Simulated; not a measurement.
# PbI₂: absorption of a single sheet

A sheet of PbI₂, a = 4.668 Å in the plane. Its cell was built from a single layer of GeI₂, with all Ge replaced by Pb. The run used PBE and spin–orbit coupling, for independent particles, on a mesh of 12 × 12 × 1 k-points, with Gaussian lines of 0.17 eV full width. The curve is for a free sheet in a vacuum, with light falling on it at a right angle.

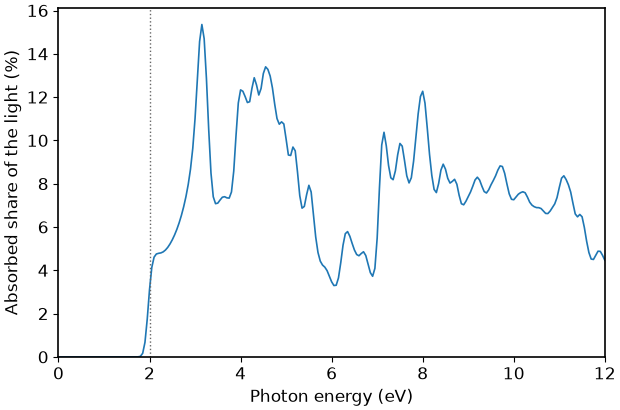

The dotted line marks the smallest vertical gap on the mesh, 2.00 eV. In the range drawn absorption is strongest at 3.1 eV, where the sheet takes up 15.4 % of the light.

The attraction between electron and hole, which binds excitons especially strongly in sheets, is left out. Local fields are left out too. The smallest gap of all, 1.77 eV on the mesh, is indirect; the weak absorption that sets in there needs phonons and is missing here. PBE as a rule gives too small a gap, which the missing attraction, strong in sheets, offsets in part. Whether the sheet is stable in this form isn't tested.

Unless a measurement is named, the values are calculated.

Cost of the run (SCF and optical response, PBE, spin-orbit, PbI2, 3 atoms, k-mesh 7×7×1, cutoff 420 eV, dense mesh 12×12×1): 6.2 min of wall time on 4 threads of Intel Xeon Platinum 8488C (Sapphire Rapids), shared host.
